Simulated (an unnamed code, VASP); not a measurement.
## Cross-check of FeBiO3 between VASP and the unnamed code

Wanted: the spread between two codes on one cell, functional and k mesh. The cell comes out of the VASP series on this material, whose earlier steps may have relaxed, scaled or displaced it; both programs get it as it stands.

Main program and level: unnamed code; plane waves, with VASP 6.6.1 beside it; zone-centre phonons at LDA, DFT+U.

### Step 1. Set-up

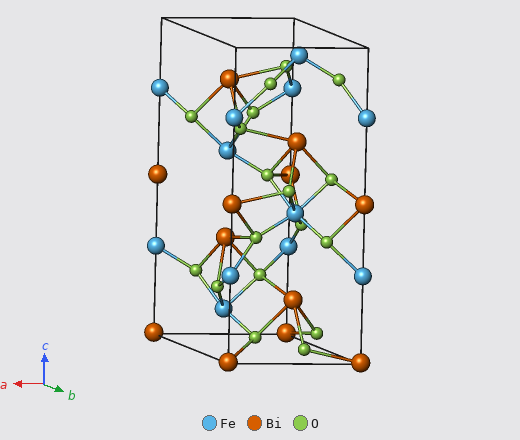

The starting structure, seen from a free direction (iron blue, bismuth orange, oxygen green). This picture shows the conventional cell, with its axes. Bonds to atoms that aren't drawn are left out. Some periodic images of atoms are drawn too.

Structure file:

```cif
data_structure
_symmetry_space_group_name_H-M 'R3c:H'
_symmetry_Int_Tables_number 161
_cell_length_a 5.5008
_cell_length_b 5.5008
_cell_length_c 13.5429
_cell_angle_alpha 90.000
_cell_angle_beta 90.000
_cell_angle_gamma 120.000
_cell_volume 354.90
loop_
_atom_site_label
_atom_site_type_symbol
_atom_site_symmetry_multiplicity
_atom_site_Wyckoff_symbol
_atom_site_fract_x
_atom_site_fract_y
_atom_site_fract_z
_atom_site_occupancy
Fe1 Fe 6 a 0.66667 0.33333 0.11154 1
Bi1 Bi 6 a 0.00000 0.00000 0.00466 1
O1 O 18 b 0.41916 0.98289 0.04434 1
```

### Step 2. The unnamed code: zone-centre phonons, LDA, DFT+U

The unnamed code runs on its default PAW (the set named soft_2) files.

Second derivatives magnify differences that forces hide, and they need a tight electronic threshold.

Input file input.yaml:

```yaml
crystal:
  lattice:
    - [2.7504224787, 1.5879571585, 4.5143035215]
    - [-2.7504224787, 1.5879571585, 4.5143035215]
    - [0.0, -3.1759143169, 4.5143035215]
  atoms:
    - { symbol: Fe, position: [0.2217903325, 0.2217903325, 0.2217903325], spin: 4.35 }
    - { symbol: Fe, position: [0.7217903325, 0.7217903325, 0.7217903325], spin: 4.35 }
    - { symbol: Bi, position: [0.9953359367, 0.9953359367, 0.9953359367], spin: 0.019 }
    - { symbol: Bi, position: [0.4953359367, 0.4953359367, 0.4953359367], spin: 0.019 }
    - { symbol: O, position: [0.3919363528, 0.5364934823, 0.9385438958], spin: 0.186 }
    - { symbol: O, position: [0.9385438958, 0.3919363528, 0.5364934823], spin: 0.186 }
    - { symbol: O, position: [0.5364934823, 0.9385438958, 0.3919363528], spin: 0.186 }
    - { symbol: O, position: [0.4385438958, 0.0364934823, 0.8919363528], spin: 0.186 }
    - { symbol: O, position: [0.0364934823, 0.8919363528, 0.4385438958], spin: 0.186 }
    - { symbol: O, position: [0.8919363528, 0.4385438958, 0.0364934823], spin: 0.186 }
hamiltonian:
  xc: lda
  pseudopotentials: { kind: paw }
  hubbard: { sites: [{ species: Fe, l: d, u_eff: 5.0 }] }
magnetization:
  spin_polarized: true
kpoints:
  mp_grid: { grid: [6, 6, 6] }
scf:
  occupations: { method: gaussian, width: 0.05 }
phonons:
  method: dfpt
  qpoints: [[0, 0, 0]]
```

Run with:

```console
$ dft run input.yaml --threads 4 --pin off --max-ram 9216MiB --backend cpu --events-out ev --progress --plain --runs-dir out
```

Numbers of over 12 decimals in the logs are rounded to 6 here.

Log:

```text
Warning: where an SCF of this run starts from atoms to list the orders of its open shells, Fe (sites 0, 1, from 0) starts with 4.00 μB on its 3d shell, in the place of the 4.35 μB that the deck gives it: its open shells can hold no more by Hund's first rule. To start from spheres of the given moment, type scf.initial_density.shell_occupations: []
Fe: projections on atomic orbitals take those of the free atom [Ne] 3s2 3p6 3d6 4s2, of charge +0.00 (hamiltonian.pseudopotentials.projection_atoms); the dataset's partial waves leave at most 1.1e-6 of an orbital's norm unspanned inside its sphere
Bi: projections on atomic orbitals take those of the free atom [Xe 4f14] 5d10 6s2 6p3, of charge +0.00 (hamiltonian.pseudopotentials.projection_atoms); the dataset's partial waves leave at most 4.7e-5 of an orbital's norm unspanned inside its sphere
O: projections on atomic orbitals take those of the free atom [He] 2s2 2p4, of charge +0.00 (hamiltonian.pseudopotentials.projection_atoms); the dataset's partial waves leave at most 1.9e-8 of an orbital's norm unspanned inside its sphere
Engine: dft, aarch64-unknown-linux-gnu
Pseudopotentials: kind: paw
Pseudopotential: Fe, paw, valence charge 16, recommended cutoff 420 eV (normal), Fe.paw
Pseudopotential: Bi, paw, valence charge 15, recommended cutoff 420 eV (normal), Bi.paw
Pseudopotential: O, paw, valence charge 6, recommended cutoff 420 eV (normal), O.paw
Functional definition: SPW92
  exchange = slater_x
  correlation = pw_c
Crystal: 10 atoms, lattice volume = 118.299 Å³
Basis set: ecut = 420 eV, 2277 PW (Γ), exchange–correlation on 80×80×80 points (8 copies of the dense FFT grid, shifted against one another)
Bands: 65, of which v1, the nominal top of the filled ones, is band 49 counted from 1 (48 counted from 0)
Symmetry: 6 space group operations
Space group: R3c (ITA 161), of the structure as read, at distance tolerance 4.9e-5 Å
Magnetic group: BNS 161.69 (UNI 1299), of the structure as read, at distance tolerance 4.9e-5 Å
k-points: 32 of 216 (time reversal used)
Non-local potential: Fe, projectors of the file, l = 0: 3, l = 1: 2, l = 2: 3, l = 3: 1
Non-local potential: Bi, projectors of the file, l = 0: 2, l = 1: 2, l = 2: 2, l = 3: 2
Non-local potential: O, projectors of the file, l = 0: 2, l = 1: 2, l = 2: 1
PAW form: soft (Blöchl's): semilocal exchange-correlation on the pseudo side does not see the compensation charge
PAW frozen core: Fe, regenerated for the run's functional, and the local potential with it (the file was generated under x = pbe(κ = 0.804, μ = 0.219515), c = pbe(β = 0.066725))
PAW frozen core: Bi, regenerated for the run's functional, and the local potential with it (the file was generated under x = pbe(κ = 0.804, μ = 0.219515), c = pbe(β = 0.066725))
PAW frozen core: O, regenerated for the run's functional, and the local potential with it (the file was generated under x = pbe(κ = 0.804, μ = 0.219515), c = pbe(β = 0.066725))
PAW one-centre angular grid: Fe, 590 points (default); XC on 64 Gauss nodes
PAW one-centre angular grid: Bi, 590 points (default); XC on 64 Gauss nodes
PAW one-centre angular grid: O, 110 points (default); XC on 64 Gauss nodes
Initial density: superposition of atomic densities (chi_scale 0.1, normalization cell, long waves kept (reshape's long-wave potential 0.00 eV rms))
Starting moments: Σ|m| = 9.854 μB on 10 of 10 sites
Initial wavefunctions: pseudopotential atomic-orbital guess
Functional: x = slater, c = lda
SCF 1 converged in 14 iterations: F = -36335.395443 eV  dr2 = 2.60e-8
  greatest PAW one-centre occupation: 1.004 electrons in one spin orbital (limit 2), on the Fe atom at site 0 (counted from 0), in its partial waves of l = 1
k-points: 112 of 216 (irreducible under 1 space group operation, time reversal used)
Initial density: read from a saved state, or passed on in memory by an earlier SCF of this step, an earlier step, the calling program or the single point that the run made first
Stability of the state it starts from, as read at its close in the collinear treatment: not read negative (Ritz values of 1 − χ₀K, real part plus size of imaginary part, from 0.79 to 1.0, by its mixing steps under the symmetry group of the SCF that read it); its run was given moments
Starting moments: Σ|m| = 9.854 μB on 10 of 10 sites; this step starts from the density that it was given
iter 1 solved again at ethr=2.99e-8 eV; its pass at ethr=3.10e-3 eV (dr2=2.93e-5 eV) is discarded
SCF iter   1: F=—  HF=-36335.395444 eV  |F-HF|=—  |Δ(HF+E_count)|=         —  Δρ=3.53e-6 (↑1.39e-6 ↓3.53e-6)  dr2=2.06e-8  dr2_m=1.93e-9  M=10.000 μB ∫|m|=10.003 μB  β_m=0.30  ethr=2.99e-8  ⟨swp⟩=4.0  Hψ=105879  notcnv=0
preconditioner: auto → Resta (q_TF=auto, 2.644 Å⁻¹)  ε∞=4.5  [insulator: Δε(μ)=1.085 eV  Ē_g=16.558 eV  σ=0.050 eV  W_gap=1.00  n_scr=26 (ndim 8)  ℏωp=30.9 eV  f_vac=0.000  D(μ)=0.00/eV (n_scr^D=0)  ε∞_Penn≈4.5]
spin=Collinear: Resta preconditioning applied to the charge; magnetization (m = ρ↑ − ρ↓) channel mixes plain (no charge-response kernel on spin).
SCF iter   2: F=—  HF=-36335.395443 eV  |F-HF|=—  |Δ(HF+E_count)|=   1.32e-6  Δρ=1.83e-6 (↑6.33e-7 ↓1.83e-6)  dr2=4.70e-9  dr2_m=7.12e-10  M=10.000 μB ∫|m|=10.003 μB  β_m=0.49  ethr=2.10e-11  ⟨swp⟩=3.0  Hψ=27470  notcnv=0
SCF iter   3: F=—  HF=-36335.395443 eV  |F-HF|=—  |Δ(HF+E_count)|=  9.46e-11  Δρ=6.27e-7 (↑3.67e-7 ↓6.27e-7)  dr2=8.94e-10  dr2_m=4.08e-11  M=10.000 μB ∫|m|=10.003 μB  β_m=0.54  ethr=4.80e-12  ⟨swp⟩=2.3  Hψ=20116  notcnv=0
SCF iter   4: F=—  HF=-36335.395443 eV  |F-HF|=—  |Δ(HF+E_count)|=  1.02e-10  Δρ=1.40e-7 (↑9.84e-8 ↓1.40e-7)  dr2=4.72e-11  dr2_m=4.77e-12  M=10.000 μB ∫|m|=10.003 μB  β_m=0.57  ethr=1.00e-12  ⟨swp⟩=2.2  Hψ=23053  notcnv=0
SCF iter   5: F=—  HF=-36335.395443 eV  |F-HF|=—  |Δ(HF+E_count)|=  7.28e-12  Δρ=1.21e-7 (↑5.40e-8 ↓1.21e-7)  dr2=1.46e-11  dr2_m=4.62e-12  M=10.000 μB ∫|m|=10.003 μB  β_m=0.79  ethr=1.00e-12  ⟨swp⟩=6.4  Hψ=59399  notcnv=0
SCF iter   6: F=-36335.395443 eV  HF=-36335.395443 eV  |F-HF|=0.00e0  |Δ(HF+E_count)|=  7.28e-12  Δρ=1.50e-8 (↑1.47e-8 ↓1.50e-8)  dr2=4.96e-13  dr2_m=5.13e-14  M=10.000 μB ∫|m|=10.003 μB  ethr=1.00e-12  ⟨swp⟩=4.8  Hψ=50282  notcnv=0
SCF 2 converged in 6 iterations: F = -36335.395443 eV  dr2 = 4.96e-13
  greatest PAW one-centre occupation: 1.004 electrons in one spin orbital (limit 2), on the Fe atom at site 1 (counted from 0), in its partial waves of l = 1
NSCF: frozen V_eff on 32 k-points
WARN: eigensolver did not converge (σ=↑ k=12): 1 band(s) unlocked after 20 sweeps at ethr=3.44e-12 eV (storage-precision floor; scheduled 1.00e-12 eV) (lowest unlocked band 64, counted from 0; max residual 5.99e-6 eV among the unlocked bands, 5.99e-6 eV over every band; other slots of this pass that fall short are told together in one closing line; warning suppressed until the next SCF loop or pass starts)
NSCF: frozen V_eff on 32 k-points
DFPT response loops at q = (0, 0, 0) (fractional): preconditioner auto → Resta (q_TF=auto, 2.644 Å⁻¹)  ε∞=5.6 (no band partly filled); β = 1.00, the filter's whole step (`scf.mixing.beta` (0.30) is not read by the response loops at its default; to damp them type it under 1.00, their step now; it binds the ground state too); Anderson in place of MSR1
SCF converged after 6 iterations
Magnetization: 10.0000 μB (54.0000 up, 44.0000 down)
Absolute magnetization: 10.0029 μB (∫|ρ↑−ρ↓|, with the PAW one-centre terms)
Spin contamination: 0.0090 ħ² per cell (⟨S²⟩ above its minimum at these occupations)
Per-site moments (μB) at R_I (Å): [(3.879204, 0.801306), (3.879204, 0.801306), (0.010226, 0.957240), (0.010226, 0.957240), (0.204167, 0.801306), (0.204167, 0.801306), (0.204167, 0.801306), (0.204167, 0.801306), (0.204167, 0.801306), (0.204167, 0.801306)]
Free energy (F): -36335.395443 eV
Harris-Foulkes:  -36335.395443 eV  (|F-HF|=0.00e0)
Internal energy: -36335.395443 eV  (E = F + TS)
E sigma→0 (E₀):  -36335.395443 eV
Fermi energy:    12.834025 eV
--- Per-component energies (eV) ---
  E_band       = -715.506625
  E_kinetic    = 2323.535291
  E_local      = -9652.995339  (includes V_loc(G=0)·N_el)
  E_nonlocal   = 1894.779982
  E_hartree    = 3639.387595
  E_xc         = -968.245082
  E_vxc        = -1148.873071  (∫ρ·V_xc dr)
  E_hubbard    = 3.421347  (on-site DFT+U / exact-exchange correction)
  E_vhub       = -22.215384  (the Hubbard potential's part of the band-sum identity)
  E_paw        = -24197.025846  (= ΣΔE_a)
  E_vpaw       = -1388.528821  (= ΣTr[D̂ρ^β])
  E_aug_tail   = 0.015529  (compensation charges beyond the density's cutoff)
  E_ewald      = -9379.643751
  E_core_change = 1.374831  (= ΣΔE_core)
  E_smearing   = -0.000000  (= −TS)
  E_closure    = 0.000000  (closes the sum)
  Σ components = -36335.395443   (vs F -36335.395443, Δ=0.00e0)
--- Band table (eV; the first three rows and the last of 224) ---
  k-point 0 ↑: bands = [... 45 lower, 9.9996, 9.9996, 10.0189, 10.4675, 10.4675, 10.6039, 10.8233, 12.2917, ... 12 higher]
  k-point 1 ↑: bands = [... 45 lower, 9.7652, 9.9558, 10.1634, 10.2844, 10.5596, 10.8711, 11.0218, 12.0936, ... 12 higher]
  k-point 2 ↑: bands = [... 45 lower, 9.6290, 9.8549, 10.0515, 10.4626, 10.8109, 10.9970, 11.0697, 11.6888, ... 12 higher]
  k-point 111 ↓: bands = [... 45 lower, 13.7345, 13.8499, 13.8499, 13.8499, 13.8499, 15.1080, 15.1080, 15.1080, ... 12 higher]
Occupation matrices written to <dir>
--- Phonons (Γ-DFPT): 7 representative perturbations + reference (Σ response iterations 47) ---
  ASR residual: 1.403e-5 → 0.000e0 eV/Å²; symmetrization residual: 7.706e-6 eV/Å²
  ASR residual per site (eV/Å²): 1.13e-5 1.13e-5 9.41e-6 9.41e-6 1.40e-5 1.40e-5 1.15e-5 1.15e-5 1.40e-5 1.40e-5
  Γ frequencies (cm⁻¹): 0.00 0.00 0.00 88.44 88.44 112.71 142.13 142.13 160.32 228.94 228.94 245.36 258.78 258.78 293.06 295.86 295.86 296.93 307.30 307.30 312.05 363.07 363.07 439.30 465.63 465.63 534.65 536.32 536.32 698.19
  non-analytic LO–TO correction: not included (Born effective charges unavailable; polar crystals: no LO–TO splitting at Γ)
--- Phonons (arbitrary-q DFPT): 1 explicit q-point ---
  q = [0, 0, 0] (of the zone-centre solve; hermiticity 9.87e-7, symmetrization 7.95e-11): -0.00 -0.00 -0.00 88.44 88.44 112.71 142.13 142.13 160.32 228.94 228.94 245.36 258.78 258.78 293.06 295.86 295.86 296.93 307.30 307.30 312.05 363.07 363.07 439.30 465.63 465.63 534.65 536.32 536.32 698.19
  sum rule: each row above includes the acoustic sum rule's correction from the zone centre's row sums; it moved no ω² by more than (0.51 cm⁻¹)²
```

Wall time 9.9 min (4 threads of Arm Neoverse V2, shared host); peak memory 5 GiB.

(Continued in part 2 of 3.)

[Lines on the potential files, build, host, timing and source positions are cut from VASP's logs without a mark.]

[Logs are printed without paths, hosts, clocks, repeated set-up lines and the standing remarks that a program may print on its own settings, such as how far it seeks lower states.]

[Hosts, paths, dates, database ids (printed as entryN), source tags and the programs' standing remarks are cut or masked in the printed files.]
